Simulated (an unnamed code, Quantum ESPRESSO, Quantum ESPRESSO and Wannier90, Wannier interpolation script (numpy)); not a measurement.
# Co: anomalous Hall and Nernst conductivities from Wannier functions

Aim: the intrinsic anomalous Hall and Nernst conductivities of Co, and how far they are converged.

Main program and level: Quantum ESPRESSO and Wannier90; PBEsol, plane waves, spinors with spin–orbit coupling; Wannier interpolation.

**What experiment says.** Anomalous Hall conductivity: 480 S/cm (counted along the magnetisation); hexagonal cobalt, as quoted in X. Wang, D. Vanderbilt, J. R. Yates and I. Souza, arXiv:0708.0858 (2007), Table II.

Report form: the programs' logs are mostly left out.

## (1) The starting structure

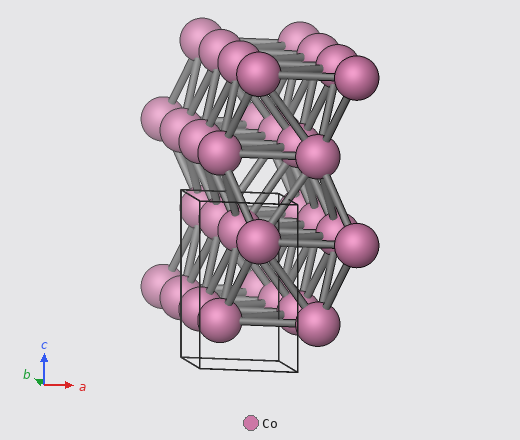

The cell as given, slightly off an axis (cobalt pink). 2×4×2 cells are drawn.

As a file:

```cif
data_structure
_symmetry_space_group_name_H-M 'P6_3/mmc'
_symmetry_Int_Tables_number 194
_cell_length_a 2.5074
_cell_length_b 2.5074
_cell_length_c 4.0699
_cell_angle_alpha 90.000
_cell_angle_beta 90.000
_cell_angle_gamma 120.000
_cell_volume 22.16
loop_
_atom_site_label
_atom_site_type_symbol
_atom_site_symmetry_multiplicity
_atom_site_Wyckoff_symbol
_atom_site_fract_x
_atom_site_fract_y
_atom_site_fract_z
_atom_site_occupancy
Co1 Co 2 c 0.33333 0.66667 0.25000 1
```

The cell is taken from the Crystallography Open Database. 

## (2) Self-consistent run

Without spin–orbit coupling the anomalous Hall conductivity of a collinear magnet vanishes, so the run uses two-component states. It also sets the energy scale for the windows of the Wannier step. With the coupling on, the direction of the moments lowers the symmetry and decides which components may be finite.

Starting order: parallel moments, majority spin along (0.00, 0.00, 1.00).

Input file scf.in:

```
&control
  calculation = 'scf', prefix = 'w', outdir = './tmp', pseudo_dir = './pseudo'
/
&system
  ibrav = 0, nat = 2, ntyp = 1
  ecutwfc = 82
  occupations = 'smearing', smearing = 'fd', degauss = 0.003675
  nbnd = 55
  noncolin = .true., lspinorb = .true.
  starting_magnetization(1) = 0.159, angle1(1) = 0.0000, angle2(1) = 0.0000
/
&electrons
  conv_thr = 1e-09, mixing_beta = 0.4, mixing_mode = 'plain', electron_maxstep = 100
/
CELL_PARAMETERS angstrom
 2.50740000 0.00000000 0.00000000
 -1.25370000 2.17147210 0.00000000
 0.00000000 0.00000000 4.06990000
ATOMIC_SPECIES
 Co 1.0 Co.upf
ATOMIC_POSITIONS crystal
 Co 0.33333333 0.66666667 0.25000000
 Co 0.66666667 0.33333333 0.75000000
K_POINTS automatic
 10 10 5 0 0 0
```

Started as:

```console
$ OMP_NUM_THREADS=1 mpirun -n 4 pw.x -nk 4 -in scf.in > scf.out
```

Wall time 33 s (4 MPI ranks of Arm Neoverse V2, shared host).

Read from the output:

| Quantity | Value |
| --- | --- |
| Fermi energy | 18.53 eV |
| magnetization | 0, 0, 3.35 μB |
| absolute magnetization | 3.66 μB |

Spin moment in the sphere by atom:

```
atom  x (μB)  y (μB)  z (μB)  size
 Co1    0.00    0.00    1.75  1.75
 Co2    0.00    0.00    1.75  1.75
```

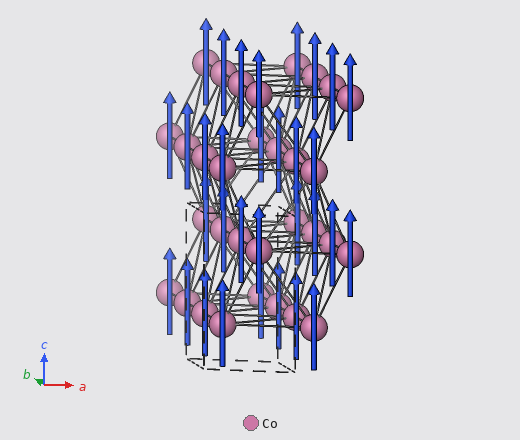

Spin moment in the sphere as arrows, the longest 1.75 μB. 2×4×2 cells are drawn.

The run ends ferromagnetic, in the typed pattern.

## (3) Reference path

A path that lies mostly off the mesh serves as the test of the interpolation.

Input file bands.in:

```
&control
  calculation = 'bands', prefix = 'w', outdir = './tmp', pseudo_dir = './pseudo', verbosity = 'low'
/
&system
  ibrav = 0, nat = 2, ntyp = 1
  ecutwfc = 82
  occupations = 'smearing', smearing = 'fd', degauss = 0.003675
  nbnd = 55
  noncolin = .true., lspinorb = .true.
  starting_magnetization(1) = 0.159, angle1(1) = 0.0000, angle2(1) = 0.0000
/
&electrons
  conv_thr = 1e-09, mixing_beta = 0.4, mixing_mode = 'plain', electron_maxstep = 100, diago_full_acc = .true.
/
CELL_PARAMETERS angstrom
 2.50740000 0.00000000 0.00000000
 -1.25370000 2.17147210 0.00000000
 0.00000000 0.00000000 4.06990000
ATOMIC_SPECIES
 Co 1.0 Co.upf
ATOMIC_POSITIONS crystal
 Co 0.33333333 0.66666667 0.25000000
 Co 0.66666667 0.33333333 0.75000000
K_POINTS crystal_b
6
 0.00000000 0.00000000 0.00000000 10
 0.50000000 -0.00000000 0.00000000 10
 0.33333333 0.33333333 0.00000000 10
 0.00000000 0.00000000 0.00000000 10
 0.00000000 0.00000000 0.50000000 10
 0.50000000 -0.00000000 0.50000000 10
```

Started as:

```console
$ OMP_NUM_THREADS=1 mpirun -n 4 pw.x -nk 4 -in bands.in > bands.out
```

Wall time 9.2 s (4 MPI ranks).

The run ended with an error.

## (4) Non-self-consistent run

This interface needs every point of a uniform mesh, without symmetry, and many empty states for the outer window.

Input file nscf.in:

```
&control
  calculation = 'nscf', prefix = 'w', outdir = './tmp', pseudo_dir = './pseudo', verbosity = 'low'
/
&system
  ibrav = 0, nat = 2, ntyp = 1
  ecutwfc = 82
  occupations = 'smearing', smearing = 'fd', degauss = 0.003675
  nbnd = 90
  noncolin = .true., lspinorb = .true.
  starting_magnetization(1) = 0.159, angle1(1) = 0.0000, angle2(1) = 0.0000
  nosym = .true., noinv = .true.
/
&electrons
  conv_thr = 1e-09, mixing_beta = 0.4, mixing_mode = 'plain', electron_maxstep = 100, diago_full_acc = .true.
/
CELL_PARAMETERS angstrom
 2.50740000 0.00000000 0.00000000
 -1.25370000 2.17147210 0.00000000
 0.00000000 0.00000000 4.06990000
ATOMIC_SPECIES
 Co 1.0 Co.upf
ATOMIC_POSITIONS crystal
 Co 0.33333333 0.66666667 0.25000000
 Co 0.66666667 0.33333333 0.75000000
K_POINTS crystal
144
 0.0000000000 0.0000000000 0.0000000000 0.00694444
 0.0000000000 0.0000000000 0.2500000000 0.00694444
 0.0000000000 0.0000000000 0.5000000000 0.00694444
 ... (the rest of the uniform mesh)
```

Started as:

```console
$ OMP_NUM_THREADS=1 mpirun -n 4 pw.x -nk 4 -in nscf.in > nscf.out
```

The job ended after 13 s (4 MPI ranks).

The run ended with an error.

The Davidson solver's overlap matrix lost its positive definiteness, a known stop of this solver when many empty states are asked for; the log doesn't name the cause.

## (5) Summary of results

- Hall conductivities: none obtained

In words: No Hall value is taken from this chain: it ended before the sums over the zone.

[Logs and program files are shortened in this print: banners, set-up blocks, solver, clock and traceback lines can be left out without a mark of their own.]

[Logs are printed without paths, hosts, clocks, repeated set-up lines and the standing remarks that a program may print on its own settings, such as how far it seeks lower states.]

[Hosts, paths, dates, database ids (printed as entryN), source tags and the programs' standing remarks are cut or masked in the printed files.]

[Where a cell is said to come from a database of computed structures, the database is the Materials Project.]

[Lattice constants of own cells that a recipe calls measured were typed without a cited source.]

[This study's Quantum ESPRESSO runs used version 7.5.]
